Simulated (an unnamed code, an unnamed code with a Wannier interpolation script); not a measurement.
# G0W0 band structure of Sr2H6Ru (Fm-3m)

Aim: the G0W0 bands of Sr2H6Ru (Fm-3m) along the symmetry lines, with the gap off the mesh.

Main program and level: unnamed code; LDA, Wannier functions and G0W0, plane waves, PAW.

## (1) The starting structure

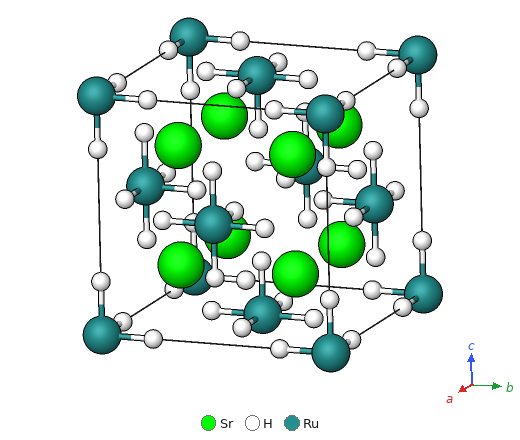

The starting structure, seen slightly off an axis (strontium green, hydrogen white, ruthenium teal). This picture shows the conventional cell, with its axes. Some periodic images of atoms are drawn too.

The cell and positions come from the Crystallography Open Database and are kept as given unless a step says otherwise. The default PAW set here is soft_2. Its files were made with PBE.

## (2) LDA bands

The cheap functional maps the bands first; the places of the edges decide which points the dearer methods must see.

This step: DFT, LDA, plane waves, PAW.

Input file input.yaml:

```yaml
crystal:
  lattice:
    - [0.0, 3.8, 3.8]
    - [3.8, 0.0, 3.8]
    - [3.8, 3.8, 0.0]
  atoms:
    - { symbol: Sr, position: [0.25, 0.25, 0.25] }
    - { symbol: Sr, position: [0.75, 0.75, 0.75] }
    - { symbol: H, position: [0.777, 0.223, 0.223] }
    - { symbol: H, position: [0.223, 0.777, 0.223] }
    - { symbol: H, position: [0.223, 0.777, 0.777] }
    - { symbol: H, position: [0.777, 0.223, 0.777] }
    - { symbol: H, position: [0.223, 0.223, 0.777] }
    - { symbol: H, position: [0.777, 0.777, 0.223] }
    - { symbol: Ru, position: [0.0, 0.0, 0.0] }
kpoints:
  mp_grid: { grid: [4, 4, 4] }
  band_path:
    path:
      - [[0.0, 0.0, 0.0], [0.5, 0.0, 0.5], [0.625, 0.25, 0.625]]
      - [[0.375, 0.375, 0.75], [0.0, 0.0, 0.0], [0.5, 0.5, 0.5], [0.5, 0.25, 0.75], [0.5, 0.0, 0.5]]
    npoints: 10
hamiltonian:
  xc: lda
scf:
  occupations: { method: fermi_dirac, width: 0.02 }
  n_extra_bands: 58
output:
  eigenvalues: true
  fatbands: true
  write_density: true
  write_potential: true
  elf: true
  volumetric_format: npy
```

Started as:

```bash
> dft run input.yaml --threads 16 --pin off --max-ram 27648MiB --backend cpu --events-out ev --progress --plain --runs-dir out
```

Numbers of over 12 decimals in the logs are rounded to 6 here.

Log:

```text
scf.n_extra_bands = 58 over 21 filled bands (N_el = 42.0): the run solves 79 bands
Engine: dft, aarch64-unknown-linux-gnu
Pseudopotentials: kind: paw
Pseudopotential: Sr, paw, valence charge 10, recommended cutoff 420 eV (normal), Sr.paw
Pseudopotential: H, paw, valence charge 1, recommended cutoff 420 eV (normal), H.paw
Pseudopotential: Ru, paw, valence charge 16, recommended cutoff 420 eV (normal), Ru.paw
Functional definition: SPW92
  exchange = slater_x
  correlation = pw_c
Crystal: 9 atoms, lattice volume = 109.744 Å³
Basis set: ecut = 420 eV, 2109 PW (Γ)
Bands: 79, of which v1, the nominal top of the filled ones, is band 21 counted from 1 (20 counted from 0)
Symmetry: 48 space group operations
Space group: Fm-3m (ITA 225), of the structure as read, at distance tolerance 4.8e-5 Å
k-points: 8 of 64
Non-local potential: Sr, projectors of the file, l = 0: 3, l = 1: 2, l = 2: 2
Non-local potential: H, projectors of the file, l = 0: 2, l = 1: 1
Non-local potential: Ru, projectors of the file, l = 0: 3, l = 1: 2, l = 2: 2, l = 3: 1
PAW form: soft (Blöchl's): semilocal exchange-correlation on the pseudo side does not see the compensation charge
PAW frozen core: Sr, regenerated for the run's functional, and the local potential with it (the file was generated under x = pbe(κ = 0.804, μ = 0.219515), c = pbe(β = 0.066725))
PAW frozen core: Ru, regenerated for the run's functional, and the local potential with it (the file was generated under x = pbe(κ = 0.804, μ = 0.219515), c = pbe(β = 0.066725))
PAW one-centre angular grid: Sr, 110 points (default); XC on 64 Gauss nodes
PAW one-centre angular grid: H, 110 points (default); XC on 64 Gauss nodes
PAW one-centre angular grid: Ru, 590 points (default); XC on 64 Gauss nodes
Initial density: superposition of atomic densities (neutral atoms: chi_scale 0, normalization atom), corrected by the library's trained network
Initial wavefunctions: pseudopotential atomic-orbital guess
Functional: x = slater, c = lda
SCF iter   1: F=—  HF=-12746.519057 eV  |F-HF|=—  |Δ(HF+E_count)|=         —  Δρ=1.07e-2  dr2=8.40e-2  ethr=1.77e-3  ⟨swp⟩=5.9  Hψ=3327  notcnv=0  defer=263
preconditioner: auto → none  [insulator: Δε(μ)=2.079 eV  Ē_g=25.445 eV  σ=0.020 eV  W_gap=1.00  n_scr=14 (ndim 8)  ℏωp=19.4 eV  f_vac=0.020  D(μ)=0.00/eV (n_scr^D=0)  ε∞_Penn≈1.6]
SCF iter   2: F=—  HF=-12746.491382 eV  |F-HF|=—  |Δ(HF+E_count)|=   2.77e-2  Δρ=3.80e-3  dr2=1.32e-2  ethr=2.00e-4  ⟨swp⟩=1.8  Hψ=738  notcnv=0  defer=398
SCF iter   3: F=—  HF=-12746.499752 eV  |F-HF|=—  |Δ(HF+E_count)|=   8.37e-3  Δρ=5.90e-3  dr2=7.49e-2  ethr=3.14e-5  ⟨swp⟩=2.1  Hψ=451  notcnv=0  defer=408  recentre
SCF iter   4: F=—  HF=-12746.488149 eV  |F-HF|=—  |Δ(HF+E_count)|=   1.16e-2  Δρ=6.46e-4  dr2=4.04e-4  ethr=3.14e-5  ⟨swp⟩=2.1  Hψ=448  notcnv=0  defer=408
SCF iter   5: F=—  HF=-12746.488116 eV  |F-HF|=—  |Δ(HF+E_count)|=   3.22e-5  Δρ=3.56e-4  dr2=2.98e-4  ethr=9.61e-7  ⟨swp⟩=1.0  Hψ=728  notcnv=0  defer=408
SCF iter   6: F=—  HF=-12746.488070 eV  |F-HF|=—  |Δ(HF+E_count)|=   4.63e-5  Δρ=1.16e-4  dr2=2.85e-5  ethr=7.10e-7  ⟨swp⟩=1.6  Hψ=240  notcnv=0  defer=408
SCF iter   7: F=—  HF=-12746.488067 eV  |F-HF|=—  |Δ(HF+E_count)|=   2.70e-6  Δρ=2.73e-5  dr2=1.50e-6  ethr=6.78e-8  ⟨swp⟩=2.0  Hψ=247  notcnv=0  defer=408
SCF iter   8: F=-12746.488067 eV  HF=-12746.488067 eV  |F-HF|=4.70e-8  |Δ(HF+E_count)|=   1.38e-7  Δρ=5.26e-6  dr2=5.20e-8  ethr=2.38e-10  ⟨swp⟩=10.6  Hψ=4462  notcnv=0
SCF 1 converged in 8 iterations: F = -12746.488067 eV  dr2 = 5.20e-8
[...]
NSCF: frozen V_eff on 62 k-points
SCF converged after 8 iterations
Free energy (F): -12746.488067 eV
Harris-Foulkes:  -12746.488067 eV  (|F-HF|=4.70e-8)
Internal energy: -12746.488067 eV  (E = F + TS)
E sigma→0 (E₀):  -12746.488067 eV
Fermi energy:    7.431989 eV
--- Per-component energies (eV) ---
  E_band       = -477.083340
  E_kinetic    = 1086.956649
  E_local      = -3975.773978  (includes V_loc(G=0)·N_el)
  E_nonlocal   = 767.864864
  E_hartree    = 1296.386432
  E_xc         = -587.528414
  E_vxc        = -634.103317  (∫ρ·V_xc dr)
  E_paw        = -8538.119774  (= ΣΔE_a)
  E_vpaw       = -314.807759  (= ΣTr[D̂ρ^β])
  E_aug_tail   = -0.006878  (compensation charges beyond the density's cutoff)
  E_ewald      = -2797.426925
  E_core_change = 1.159956  (= ΣΔE_core)
  E_smearing   = -0.000000  (= −TS)
  E_closure    = 0.000000  (closes the sum)
  Σ components = -12746.488067   (vs F -12746.488067, Δ=0.00e0)
--- Band table (eV; the first three rows and the last of 8) ---
  k-point 0: bands = [... 17 lower, 4.2777, 6.3696, 6.3696, 6.3696, 10.0864, 10.0864, 11.0603, 13.7575, ... 54 higher]
  k-point 1: bands = [... 17 lower, 4.6324, 6.2172, 6.3341, 6.3341, 10.0631, 10.0631, 11.5797, 11.8886, ... 54 higher]
  k-point 2: bands = [... 17 lower, 5.0274, 6.0526, 6.2866, 6.2866, 10.1471, 10.1471, 10.4120, 11.2512, ... 54 higher]
  k-point 7: bands = [... 17 lower, 4.9621, 6.1899, 6.1899, 6.3194, 8.8464, 10.3092, 10.3092, 10.5035, ... 54 higher]
```

It took 2.8 s on 16 threads of Arm Neoverse V1, shared host; peak memory 0.93 GiB.

Reading the cycles: dr2 is the Hartree energy of the density residual (eV), the measure of convergence; HF is the Harris–Foulkes estimate of the energy, which meets the free energy F at convergence.

This step gave:

- filled bands: 21
- gap: 2.097 eV
- valence top at: Γ
- conduction bottom at: X
- least direct gap: 2.157 eV

The gap is indirect, with the least direct gap 0.06 eV higher.

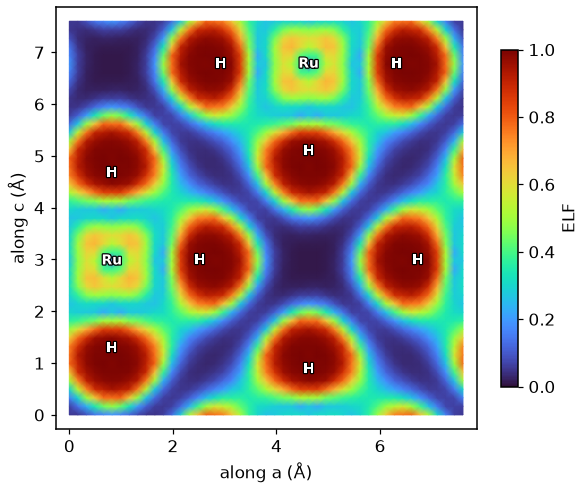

ELF in the ac plane of the conventional cell at fractional y = 0.000, with atoms of H and Ru within 0.2 Å of it. It is the smooth field of the valence electrons, not physical close to the nuclei. The map starts off the cell's origin, so that atoms lie inside it.

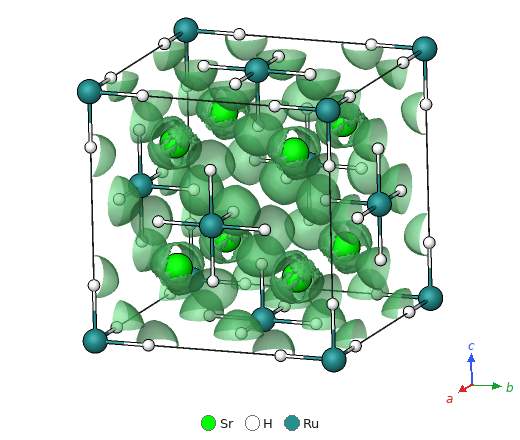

Surface of ELF = 0.85.

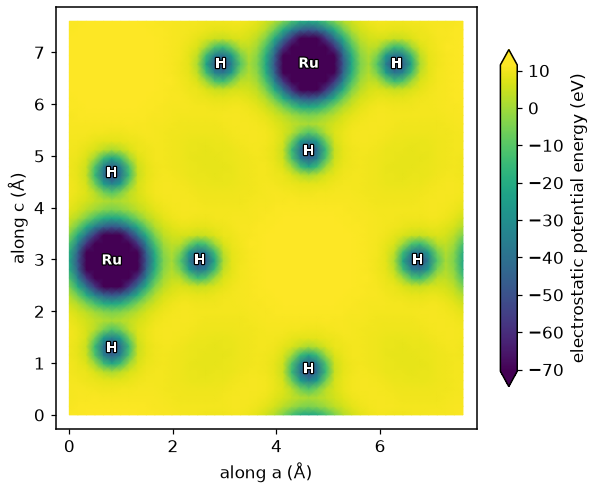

Electrostatic potential energy in the ac plane of the conventional cell at fractional y = 0.000, with atoms of H and Ru within 0.2 Å of it. With pseudopotentials it is smooth inside the atoms' cores, unlike the true potential. The map starts off the cell's origin, so that atoms lie inside it.

## (3) Wannier functions (H:1s Ru:4d) on 8×8×8

Localised functions give a small Hamiltonian that interpolates between mesh points at no cost.

This step: maximally localised Wannier functions, LDA, plane waves, PAW.

input.yaml, the sections that differ from step 2:

```yaml
kpoints:
  mp_grid: { grid: [4, 4, 4] }
scf:
  occupations: { method: fixed }
  n_extra_bands: 58
output:
  wannier:
    kmesh: [8, 8, 8]
    projections: [{ species: H, l: s, shell: 1 }, { species: Ru, l: d, shell: 4 }]
    minimise: true
    write_hr: true
    seedname: w
    conv_tol: 1.0e-07
    max_iter: 4000
    disentanglement:
      window: [0.24, 15.76]
      frozen_window: [0.24, 9.67]
      conv_tol: 1.0e-08
# crystal, hamiltonian: as in step 2
```

Log:

```text
[...]
Crystal: 9 atoms, lattice volume = 109.744 Å³
Basis set: ecut = 420 eV, 2109 PW (Γ)
Bands: 79, of which v1, the nominal top of the filled ones, is band 21 counted from 1 (20 counted from 0)
Symmetry: 48 space group operations
[...]
k-points: 8 of 64
[...]
SCF iter   1: F=—  HF=-12746.519326 eV  |F-HF|=—  |Δ(HF+E_count)|=         —  Δρ=1.08e-2  dr2=8.51e-2  ethr=1.77e-3  ⟨swp⟩=4.1  Hψ=2359  notcnv=0  defer=437
[...]
SCF iter   8: F=-12746.488067 eV  HF=-12746.488067 eV  |F-HF|=1.34e-9  |Δ(HF+E_count)|=   6.73e-9  Δρ=1.62e-6  dr2=2.32e-9  ethr=9.24e-11  ⟨swp⟩=1.0  Hψ=981  notcnv=0
SCF 1 converged in 8 iterations: F = -12746.488067 eV  dr2 = 2.32e-9
[...]
NSCF: frozen V_eff on 32 k-points
the Wannier pass solved 32 of the 512 points of its mesh, and has the states at the others by symmetry: states obtained by the crystal's operations at points that were solved too leave a residual of 6.39e-13 eV (read by the count's bands and the next), within 5.56e-6 eV
SCF converged after 8 iterations
Free energy (F): -12746.488067 eV
[...]
Internal energy: -12746.488067 eV  (E = F + TS)
E sigma→0 (E₀):  -12746.488067 eV
Fermi energy:    6.369485 eV
[...]
--- Band table (eV; the first three rows and the last of 8) ---
  k-point 0: bands = [... 17 lower, 4.2777, 6.3695, 6.3695, 6.3695, 10.0863, 10.0863, 11.0603, 13.7575, ... 54 higher]
  k-point 1: bands = [... 17 lower, 4.6323, 6.2171, 6.3339, 6.3339, 10.0631, 10.0631, 11.5797, 11.8886, ... 54 higher]
  k-point 2: bands = [... 17 lower, 5.0274, 6.0525, 6.2864, 6.2864, 10.1471, 10.1471, 10.4120, 11.2513, ... 54 higher]
  k-point 7: bands = [... 17 lower, 4.9621, 6.1898, 6.1898, 6.3193, 8.8464, 10.3092, 10.3092, 10.5034, ... 54 higher]
Wannier search: line search 1 of at most 4000: gauge-dependent spread (as the search counts it) 2.4749464 Å², largest recent change 2.8e-1 Å² and fall left 4.0e-4 Å² against conv_tol 1.0e-7 Å², 0 stops escaped
WARN: <dir> 36 periodic images of 36 elements of H(R) lie 4.88e-4 to 1.95e-3 Å beyond their element's nearest image, near the 9.77e-4 Å window within which an element is shared among its images; whether they share it moves the interpolated H(k) by 2.3e-3 eV (Frobenius norm, root mean square over the Brillouin zone); at the model's own mesh points H(k) does not change
```

The job ended after 13 s (16 threads; peak memory 2 GiB).

Numbers from this step:

```yaml
gauge_invariant_spread: 23.84 Å²
diagonal_spread: 0.001499 Å²
off_diagonal_spread: 2.470 Å²
total_spread: 26.31 Å²
least_projectability: 0.4283
localisation_steps: 18
disentanglement_steps: 109
r_m_s_interpolation_error: 0.001631 eV
r_m_s_error_near_the_gap: 0.002174 eV
```

Near the gap the model misses directly solved bands by 2.2 meV r.m.s. and by 27 meV at most in the window tested. This tests the starting bands, not the corrections carried with them.

Wannier functions, by row:

```
function  x (Å)  y (Å)  z (Å)  spread (Å²)  nearest atom  distance (Å)
       1  1.703    3.8    3.8         2.43            H3         0.008
       2    3.8  1.703    3.8         2.43            H4         0.008
       3  5.897    3.8    3.8         2.43            H5         0.008
       4    3.8  5.897    3.8         2.43            H6         0.008
       5    3.8    3.8  1.703        2.429            H7         0.008
       6    3.8    3.8  5.897        2.429            H8         0.008
       7      0      0      0        3.178           Ru9             0
       8      0      0      0        1.792           Ru9             0
       9      0      0      0        1.792           Ru9             0
      10      0      0      0        3.178           Ru9             0
      11      0      0      0        1.792           Ru9             0
```

Frozen up to 3.30 eV; above it the model need not follow the bands. Electronic bands along the path, in eV, zero at the valence-band top:

```
    point  band 18  band 19  band 20  band 21  band 22  band 23
        Γ    -2.09     0.00     0.00     0.00     4.03     4.03
        X    -1.35    -0.62    -0.06    -0.06     2.10     6.46
        U    -1.25    -0.31    -0.08    -0.08     2.40     4.99
jump to K    -1.25    -0.31    -0.08    -0.08     2.40     4.99
        Γ    -2.09     0.00     0.00     0.00     4.03     4.03
        L    -1.34    -0.32    -0.08    -0.08     3.83     3.83
        W    -1.41    -0.18    -0.18    -0.05     2.48     4.75
        X    -1.35    -0.62    -0.06    -0.06     2.10     6.46
```

The same for Kohn-Sham, solved directly:

```
point  band 18  band 19  band 20  band 21  band 22  band 23
    Γ    -2.09     0.00     0.00     0.00     3.72     3.72
    X    -1.35    -0.62    -0.06    -0.06     2.10     3.38
    U    -1.25    -0.31    -0.08    -0.08     2.40     3.79
    K    -1.25    -0.31    -0.08    -0.08     2.40     3.79
    Γ    -2.09     0.00     0.00     0.00     3.72     3.72
    L    -1.34    -0.32    -0.08    -0.08     3.78     3.78
    W    -1.41    -0.18    -0.18    -0.05     2.48     3.94
    X    -1.35    -0.62    -0.06    -0.06     2.10     3.38
```

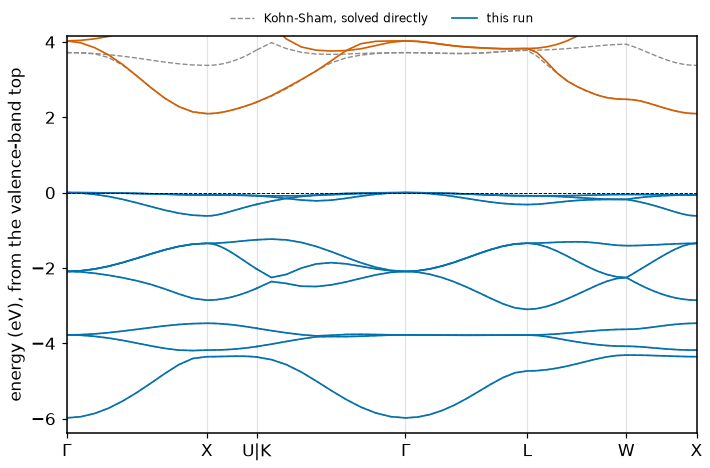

Electronic bands along the path; lines of filled and empty bands in two colours; dashed: Kohn-Sham, solved directly.

## (4) G0W0 at every point of the mesh: 4×4×4 mesh, 457 empty bands, screening to 150 eV

Now the one-shot GW correction: screening in the RPA, then the self-energy of the levels asked for.

This step: G0W0 on LDA, plane waves, PAW.

input.yaml, the sections that differ from step 3:

```yaml
scf:
  occupations: { method: fixed }
gw:
  n_empty_bands: 457
  ecut_chi: 150.0
  qp_bands: [v9, c1]
  screening: { model: contour_deformation }
# crystal, kpoints, hamiltonian: as in step 3
# output: removed
```

Log:

```text
[...]
Crystal: 9 atoms, lattice volume = 109.744 Å³
Basis set: ecut = 420 eV, 2109 PW (Γ)
Bands: 30, of which v1, the nominal top of the filled ones, is band 21 counted from 1 (20 counted from 0)
Symmetry: 48 space group operations
[...]
k-points: 8 of 64
[...]
SCF iter   1: F=—  HF=-12746.517908 eV  |F-HF|=—  |Δ(HF+E_count)|=         —  Δρ=1.09e-2  dr2=8.70e-2  ethr=1.77e-3  ⟨swp⟩=5.2  Hψ=1076  notcnv=0  defer=40
[...]
SCF iter   6: F=-12746.488067 eV  HF=-12746.488067 eV  |F-HF|=3.62e-9  |Δ(HF+E_count)|=   1.86e-6  Δρ=1.00e-5  dr2=3.94e-8  ethr=2.38e-10  ⟨swp⟩=12.4  Hψ=1472  notcnv=0
SCF 1 converged in 6 iterations: F = -12746.488067 eV  dr2 = 3.94e-8
[...]
G₀W₀ screening: q 1/8
[... further progress lines ...]
[...]
SCF converged after 6 iterations
Free energy (F): -12746.488067 eV
[...]
Internal energy: -12746.488067 eV  (E = F + TS)
E sigma→0 (E₀):  -12746.488067 eV
Fermi energy:    6.369558 eV
[...]
--- Band table (eV; the first three rows and the last of 8) ---
  k-point 0: bands = [... 17 lower, 4.2777, 6.3696, 6.3696, 6.3696, 10.0863, 10.0863, 11.0603, 13.7575, ... 5 higher]
  k-point 1: bands = [... 17 lower, 4.6324, 6.2172, 6.3340, 6.3340, 10.0631, 10.0631, 11.5797, 11.8886, ... 5 higher]
  k-point 2: bands = [... 17 lower, 5.0274, 6.0526, 6.2865, 6.2865, 10.1471, 10.1471, 10.4120, 11.2512, ... 5 higher]
  k-point 7: bands = [... 17 lower, 4.9621, 6.1899, 6.1899, 6.3193, 8.8464, 10.3092, 10.3092, 10.5034, ... 5 higher]
--- G₀W₀: contour deformation, 7 samples at zero and on the imaginary axis and 3 off it, 64 q-points, 457 empty bands' worth ---
  eigenvalues of the whole cell's RPA ε∞ on this k-mesh (on a slab, of 1 + 4πα/V) = 4.2254, 4.2254, 4.2254; static W/v taken at q = 0 is 0.236663
  bands read: the sum over 478 bands ends inside a degenerate multiplet in 4 slots, whose members it reads at an even weight; the widest, k=0: bands 477 to 479 (counted from 1) at 2/3 each
    ik  band        ε_KS         Σx   Σc(E_QP)       V_xc       Z   E_QP_lin       E_QP  E_QP is
     0    13      0.3902   -17.0477     4.3546   -11.7137  0.7189    -0.5658    -0.5892  root
     0    14      2.5929   -20.4413     3.0630   -16.5840  0.7351     1.8207     1.7986  root
     0    15      2.5929   -20.4413     3.0630   -16.5840  0.7351     1.8207     1.7986  root
     0    16      4.2777   -15.2630     2.3430   -11.8001  0.7642     3.1434     3.1578  root
     0    17      4.2777   -15.2630     2.3430   -11.8001  0.7642     3.1434     3.1578  root
     0    18      4.2777   -15.2630     2.3430   -11.8001  0.7642     3.1434     3.1578  root
     0    19      6.3696   -25.2717     3.2729   -21.5903  0.7368     5.9579     5.9610  root
     0    20      6.3696   -25.2717     3.2729   -21.5903  0.7368     5.9579     5.9610  root
     0    21      6.3696   -25.2717     3.2729   -21.5903  0.7368     5.9579     5.9610  root
     0    22     10.0863    -9.9862    -4.7965   -15.9084  0.7840    11.2335    11.2120  root
     1    13      0.8979   -17.2646     4.1501   -12.1469  0.6652    -0.0150    -0.0696  root
     1    14      2.5843   -20.4338     3.0887   -16.5350  0.7377     1.7925     1.7741  root
     1    15      2.5843   -20.4338     3.0887   -16.5350  0.7377     1.7925     1.7741  root
     1    16      3.8673   -15.3664     2.4853   -11.7592  0.7577     2.7317     2.7453  root
[...]
7    18      4.9621   -16.2584     2.1801   -12.9631  0.7734     3.8249     3.8469  root
     7    19      6.1899   -23.8522     3.0966   -20.3034  0.7393     5.7338     5.7376  root
     7    20      6.1899   -23.8522     3.0966   -20.3034  0.7393     5.7338     5.7376  root
     7    21      6.3193   -25.0196     3.2384   -21.3917  0.7359     5.9269     5.9298  root
     7    22      8.8464   -10.1379    -3.9306   -14.9496  0.7965     9.7365     9.7275  root
```

Run time: 7 min. Hardware: 16 threads; peak memory 2.8 GiB; 16 min of CPU time.

This step gave:

```
bands summed                                 : 478
RPA ε∞ on this mesh (eigenvalues)            : 4.225, 4.225, 4.225
plane waves in the screening matrix          : 459
q-points in the mesh                         : 64
G0W0 gap on the mesh                         : 3.420 eV
k of the valence top                         : 0, 0, 0
k of the conduction bottom                   : 0, -0.5, -0.5
starting gap on the mesh                     : 2.097 eV
Z at the valence top                         : 0.7368
Z at the conduction bottom                   : 0.7950
least direct G0W0 gap on the computed points : 3.461 eV
```

The gap on the mesh goes from 2.10 eV to 3.42 eV, a correction of +1.32 eV. Between the two edge states, bare exchange in place of the xc potential would open the gap by 8.48 eV, and correlation takes back 7.15 eV.

(Continued in part 2 of 2.)

[Paths, hosts, dates, memory and timing lines, banners, echoed tables and standing remarks are left out of the program output.]

[Logs are printed without paths, hosts, clocks, repeated set-up lines and the standing remarks that a program may print on its own settings, such as how far it seeks lower states.]

[Runs of the session that timed out or met a known fault of the program may be left out.]

[Hosts, paths, dates, database ids (printed as entryN), source tags and the programs' standing remarks are cut or masked in the printed files.]
